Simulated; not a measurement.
Run report: Ta3N, geometry relaxation (part 1 of 2)

System: Ta3N (slab, 4 atoms in the cell).
Method: DFT, PBE, plane waves, PAW, PAW set soft_1, Ueff = -5 eV on Ta d, no spin polarisation.

The structure derives from an entry of the Crystallography Open Database. Some settings of this run were made unusual or wrong on purpose. The input holds or restrains some coordinates. Figures and captions count atoms from 1; the log counts them from 0 in places.

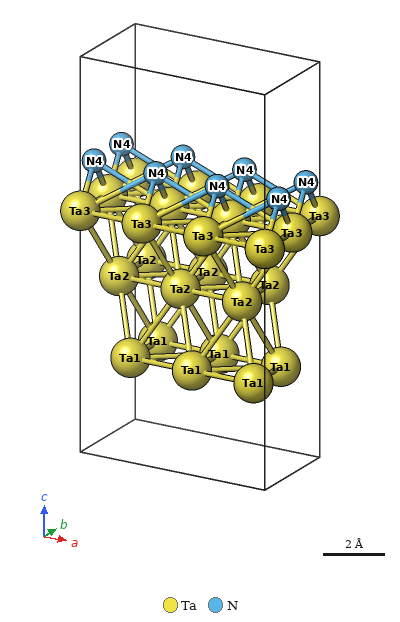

*The structure as given in the input (ball-and-stick view of the 3 × 2 repeat of the cell, with the vacuum cut short, seen slightly off an axis; atoms are numbered from 1 in the order of the input).*

## What the run reported

| quantity | value |
| --- | --- |
| outcome | converged under the restraints of the input |
| electrons treated | 44 |
| free energy | −30199.7666 eV |
| Fermi energy | 3.095 eV |
| gap on the k-point mesh | none (metallic) |
| final volume | 156.83 Å³ |
| largest force (length of the vector) at the end, held atoms and coordinates included | 0.655 eV/Å |
| hardware | 1 thread of Arm Neoverse V1, 24 GiB of memory available, shared host |
| wall time | 53 s |
| peak memory | 0.41 GiB |

## What went wrong

The input was spoiled on purpose: an enormous or negative U (`hamiltonian.hubbard`). Such a U drives the occupations to unphysical values. The run converged all the same; its numbers are those of the faulty input and shouldn't be used.

## The input
```yaml
crystal:
  lattice:
    - [2.9861803522, 0.0, 0.0]
    - [-1.4930901761, 2.5861080453, 0.0]
    - [0.0, 0.0, 20.3075821221]
  atoms:
    - { symbol: Ta, position: [0.6666666667, 0.3333333333, 0.1969707657] }
    - { symbol: Ta, position: [0.3333333333, 0.6666666667, 0.3153261448] }
    - { symbol: Ta, position: [0.0, 0.0, 0.4337090486] }
    - { symbol: "N", position: [0.0, 0.5, 0.5026488166] }
basis:
  ecutwfc: 420
kpoints:
  mp_grid: { grid: [9, 9, 1] }
hamiltonian:
  xc: pbe
  pseudopotentials: { kind: paw, paw: { folder: soft_1 } }
  hubbard: { sites: [{ species: Ta, l: d, u_eff: -5.0 }] }
scf:
  occupations: { method: gaussian, width: 0.1 }
  max_iter: 100
output:
  forces: true
  eigenvalues: true
relax:
  adjacent_minimum: "off"
  f_tol: 0.025
  max_steps: 16
  constraints: [{ sites: [0, 1, 2] }, { sites: [3], fix: xy }]
efield:
  axis: 3
  dipole_correction: true
  ramp_width: 0.04
```

Command:
```bash
dft run input.yaml --threads 1 --pin off --max-ram 3072MiB --backend cpu --events-out ev --progress --plain --runs-dir out
```

## What the program printed
```
The last accepted step is kept in [file] (removed where the run ends without a failure and the disk answers)
Ta: projections on atomic orbitals take those of the free atom [Kr 4d10 4f14] 5s2 5p6 5d3 6s2, of charge +0.00 (hamiltonian.pseudopotentials.projection_atoms); the dataset's partial waves leave at most 5.8e-5 of an orbital's norm unspanned inside its sphere
N: projections on atomic orbitals take those of the free atom [He] 2s2 2p3, of charge +0.00 (hamiltonian.pseudopotentials.projection_atoms); the dataset's partial waves leave at most 9.7e-9 of an orbital's norm unspanned inside its sphere
Engine: dft, aarch64-unknown-linux-gnu
Pseudopotentials: kind: paw
Pseudopotential: Ta, paw, valence charge 13, recommended cutoff 420 eV (normal), [file]
Pseudopotential: N, paw, valence charge 5, recommended cutoff 420 eV (normal), [file]
Functional definition: PBE
  parameter kappa = 0.804
  parameter beta = 0.06672455060314922
  exchange = pbe_x(kappa = kappa, mu = beta*pi^2/3)
  correlation = pbe_c(beta = beta)
Crystal: 4 atoms, lattice volume = 156.827 Å³
Basis set: ecut = 420 eV, 2983 PW (Γ), exchange–correlation on 40×40×288 points (8 copies of the dense FFT grid, shifted against one another)
Bands: 27, of which v1, the nominal top of the filled ones, is band 22 counted from 1 (21 counted from 0)
Symmetry: 2 space group operations
Space group: Cm (ITA 8), of the structure as read, at distance tolerance 5.4e-5 Å
k-points: 25 of 81 (time reversal used)
Non-local potential: Ta, projectors of the file, l = 0: 3, l = 1: 2, l = 2: 2, l = 3: 1
Non-local potential: N, projectors of the file, l = 0: 2, l = 1: 2, l = 2: 1
PAW form: soft (Blöchl's): semilocal exchange-correlation on the pseudo side does not see the compensation charge
PAW one-centre angular grid: Ta, 590 points (default); XC on 64 Gauss nodes
PAW one-centre angular grid: N, 110 points (default); XC on 64 Gauss nodes
Initial density: superposition of atomic densities (neutral atoms: chi_scale 0, normalization atom)
Initial wavefunctions: pseudopotential atomic-orbital guess
Functional: x = pbe(κ = 0.804, μ = 0.2195149727645171), c = pbe(β = 0.06672455060314922)
SCF iter   1: F=—  HF=-30202.316809 eV  |F-HF|=—  |Δ(HF+E_count)|=         —  Δρ=5.91e-2  dr2=3.21e1  ethr=3.10e-3  p=0.000 e·Å  D=3.88e-6 V/Å  ΔV_dip=-0.00 eV  dr2_dipole=1.52e1  V_vac-E_F(+/−)=8.10/8.10 eV  ⟨swp⟩=6.9  Hψ=3130  notcnv=0
efield: sawtooth ramp at fractional position 0.8298 (placed from the atoms, in the widest stretch of the axis that holds none; the zero of the levels goes with the place), width 0.0400; the density the first Hamiltonian is built on has a dipole p = 0.000 e·Å; the dipole correction subtracts the counter field D = 3.88e-6 V/Å, which shifts the + side's vacuum level by -0.00 eV against the − side's; the planar-averaged density in the ramp window peaks in size at 6.2e-6 e/Å³
preconditioner: auto → LDOS  [metal: Δε(μ)=0.068 eV  Ē_g=5.566 eV  σ=0.100 eV  W_gap=0.36  n_scr=14 (ndim 8)  ℏωp=13.3 eV  f_vac=0.515  D(μ)=2.88/eV (n_scr^D=10)  β→1.0]
SCF iter   2: F=—  HF=-30201.156249 eV  |F-HF|=—  |Δ(HF+E_count)|=    1.16e0  Δρ=6.31e-2  dr2=3.43e1  ethr=3.10e-3  p=-0.180 e·Å  D=-2.08e-1 V/Å  ΔV_dip=4.23 eV  dr2_dipole=1.65e1  V_vac-E_F(+/−)=8.21/3.98 eV  ⟨swp⟩=4.2  Hψ=1840  notcnv=0  defer=8
SCF iter   3: F=—  HF=-30199.500063 eV  |F-HF|=—  |Δ(HF+E_count)|=    1.66e0  Δρ=1.76e-2  dr2=2.61e0  ethr=3.10e-3  p=-0.095 e·Å  D=-1.09e-1 V/Å  ΔV_dip=2.22 eV  dr2_dipole=1.17e0  V_vac-E_F(+/−)=7.63/5.41 eV  ⟨swp⟩=2.8  Hψ=1363  notcnv=0  defer=5
SCF iter   4: F=—  HF=-30199.328520 eV  |F-HF|=—  |Δ(HF+E_count)|=   1.72e-1  Δρ=6.80e-3  dr2=7.72e-2  ethr=3.10e-3  p=-0.126 e·Å  D=-1.45e-1 V/Å  ΔV_dip=2.95 eV  dr2_dipole=2.71e-3  V_vac-E_F(+/−)=7.66/4.72 eV  ⟨swp⟩=2.1  Hψ=840  notcnv=0  defer=5
SCF iter   5: F=—  HF=-30199.313956 eV  |F-HF|=—  |Δ(HF+E_count)|=   1.46e-2  Δρ=4.16e-3  dr2=4.48e-2  ethr=1.76e-4  p=-0.128 e·Å  D=-1.48e-1 V/Å  ΔV_dip=3.00 eV  dr2_dipole=6.25e-3  V_vac-E_F(+/−)=7.68/4.68 eV  ⟨swp⟩=2.9  Hψ=1399  notcnv=0  defer=4
SCF iter   6: F=—  HF=-30199.309537 eV  |F-HF|=—  |Δ(HF+E_count)|=   4.42e-3  Δρ=2.20e-3  dr2=6.21e-2  ethr=1.02e-4  p=-0.120 e·Å  D=-1.39e-1 V/Å  ΔV_dip=2.82 eV  dr2_dipole=1.50e-2  V_vac-E_F(+/−)=7.60/4.78 eV  ⟨swp⟩=2.0  Hψ=878  notcnv=0  defer=4
SCF iter   7: F=—  HF=-30199.306758 eV  |F-HF|=—  |Δ(HF+E_count)|=   2.78e-3  Δρ=1.05e-3  dr2=2.70e-3  ethr=1.02e-4  p=-0.119 e·Å  D=-1.38e-1 V/Å  ΔV_dip=2.80 eV  dr2_dipole=1.65e-4  V_vac-E_F(+/−)=7.62/4.82 eV  ⟨swp⟩=1.6  Hψ=713  notcnv=0  defer=4
SCF iter   8: F=—  HF=-30199.306356 eV  |F-HF|=—  |Δ(HF+E_count)|=   4.03e-4  Δρ=4.28e-4  dr2=4.15e-4  ethr=6.13e-6  p=-0.119 e·Å  D=-1.38e-1 V/Å  ΔV_dip=2.80 eV  dr2_dipole=4.39e-5  V_vac-E_F(+/−)=7.61/4.81 eV  ⟨swp⟩=2.6  Hψ=1062  notcnv=0  defer=4
SCF iter   9: F=—  HF=-30199.306347 eV  |F-HF|=—  |Δ(HF+E_count)|=   8.69e-6  Δρ=1.75e-4  dr2=1.58e-4  ethr=9.44e-7  p=-0.120 e·Å  D=-1.38e-1 V/Å  ΔV_dip=2.81 eV  dr2_dipole=1.40e-5  V_vac-E_F(+/−)=7.60/4.80 eV  ⟨swp⟩=2.1  Hψ=921  notcnv=0  defer=4
SCF iter  10: F=-30199.306320 eV  HF=-30199.306333 eV  |F-HF|=1.28e-5  |Δ(HF+E_count)|=   1.42e-5  Δρ=5.55e-5  dr2=1.44e-5  ethr=3.55e-8  p=-0.120 e·Å  D=-1.38e-1 V/Å  ΔV_dip=2.81 eV  dr2_dipole=3.62e-6  V_vac-E_F(+/−)=7.60/4.79 eV  ⟨swp⟩=8.6  Hψ=3850  notcnv=0
SCF 1 converged in 10 iterations: F = -30199.306320 eV  dr2 = 1.44e-5
  greatest PAW one-centre occupation: 0.999 electrons in one spin orbital (limit 2), on the Ta atom at site 1 (counted from 0), in its partial waves of l = 0
relax step   1: F+E_penalty+E_count = -30199.30631996 eV  Δ(F+E_penalty+E_count) = +0.000e0 eV  max|allowed force component| = 3.767e0 eV/Å  Δτ_max = 0.0000 Å  (10 SCF iters, dr2 threshold 1.56e-5 eV, accepted)
Initial density: handed on by an earlier stage of this run
Initial wavefunctions: those handed on with the density
iter 1 solved again at ethr=1.70e-3 eV; its pass at ethr=3.10e-3 eV (dr2=7.47e-1 eV) is discarded
SCF iter   1: F=—  HF=-30199.848399 eV  |F-HF|=—  |Δ(HF+E_count)|=         —  Δρ=1.66e-2  dr2=8.11e-1  ethr=1.70e-3  p=-0.120 e·Å  D=-1.38e-1 V/Å  ΔV_dip=2.81 eV  dr2_dipole=2.08e-1  V_vac-E_F(+/−)=7.65/4.83 eV  ⟨swp⟩=1.6  Hψ=2696  notcnv=0  defer=3
efield: sawtooth ramp at fractional position 0.8298 (handed on by an earlier solve), width 0.0400; the density the first Hamiltonian is built on has a dipole p = -0.120 e·Å; the dipole correction subtracts the counter field D = -1.38e-1 V/Å, which shifts the + side's vacuum level by +2.81 eV against the − side's; the planar-averaged density in the ramp window peaks in size at 5.8e-6 e/Å³
preconditioner: auto → LDOS  [metal: Δε(μ)=0.060 eV  Ē_g=5.341 eV  σ=0.100 eV  W_gap=0.32  n_scr=14 (ndim 8)  ℏωp=13.3 eV  f_vac=0.536  D(μ)=3.43/eV (n_scr^D=12)  β→1.0]
SCF iter   2: F=—  HF=-30199.820478 eV  |F-HF|=—  |Δ(HF+E_count)|=   2.79e-2  Δρ=1.42e-2  dr2=7.22e-1  ethr=1.70e-3  p=-0.106 e·Å  D=-1.22e-1 V/Å  ΔV_dip=2.48 eV  dr2_dipole=1.94e-1  V_vac-E_F(+/−)=7.27/4.79 eV  ⟨swp⟩=3.0  Hψ=1331  notcnv=0  defer=3
SCF iter   3: F=—  HF=-30199.764570 eV  |F-HF|=—  |Δ(HF+E_count)|=   5.59e-2  Δρ=3.60e-3  dr2=3.56e-2  ethr=1.64e-3  p=-0.103 e·Å  D=-1.18e-1 V/Å  ΔV_dip=2.41 eV  dr2_dipole=3.20e-3  V_vac-E_F(+/−)=7.20/4.80 eV  ⟨swp⟩=2.0  Hψ=1160  notcnv=0  defer=3
SCF iter   4: F=—  HF=-30199.759664 eV  |F-HF|=—  |Δ(HF+E_count)|=   4.91e-3  Δρ=1.11e-3  dr2=5.40e-3  ethr=8.08e-5  p=-0.106 e·Å  D=-1.22e-1 V/Å  ΔV_dip=2.48 eV  dr2_dipole=1.32e-3  V_vac-E_F(+/−)=7.27/4.80 eV  ⟨swp⟩=2.8  Hψ=1037  notcnv=0  defer=3
SCF iter   5: F=—  HF=-30199.759310 eV  |F-HF|=—  |Δ(HF+E_count)|=   3.54e-4  Δρ=2.79e-4  dr2=2.64e-4  ethr=1.23e-5  p=-0.107 e·Å  D=-1.23e-1 V/Å  ΔV_dip=2.50 eV  dr2_dipole=2.56e-9  V_vac-E_F(+/−)=7.30/4.80 eV  ⟨swp⟩=2.3  Hψ=846  notcnv=0  defer=3
SCF iter   6: F=—  HF=-30199.759299 eV  |F-HF|=—  |Δ(HF+E_count)|=   1.15e-5  Δρ=1.01e-4  dr2=2.90e-5  ethr=2.27e-7  p=-0.107 e·Å  D=-1.24e-1 V/Å  ΔV_dip=2.51 eV  dr2_dipole=4.07e-6  V_vac-E_F(+/−)=7.31/4.80 eV  ⟨swp⟩=8.0  Hψ=3850  notcnv=0
SCF iter   7: F=-30199.759283 eV  HF=-30199.759298 eV  |F-HF|=1.44e-5  |Δ(HF+E_count)|=   1.16e-6  Δρ=4.30e-5  dr2=1.33e-5  ethr=6.59e-8  p=-0.107 e·Å  D=-1.24e-1 V/Å  ΔV_dip=2.51 eV  dr2_dipole=2.44e-6  V_vac-E_F(+/−)=7.31/4.80 eV  ⟨swp⟩=5.3  Hψ=2441  notcnv=0
SCF 2 converged in 7 iterations: F = -30199.759283 eV  dr2 = 1.33e-5
  greatest PAW one-centre occupation: 0.999 electrons in one spin orbital (limit 2), on the Ta atom at site 2 (counted from 0), in its partial waves of l = 0
relax step   2: F+E_penalty+E_count = -30199.75928311 eV  Δ(F+E_penalty+E_count) = -4.530e-1 eV  max|allowed force component| = 5.647e-1 eV/Å  Δτ_max = 0.1950 Å  (7 SCF iters, dr2 threshold 1.00e-4 eV, accepted)
```
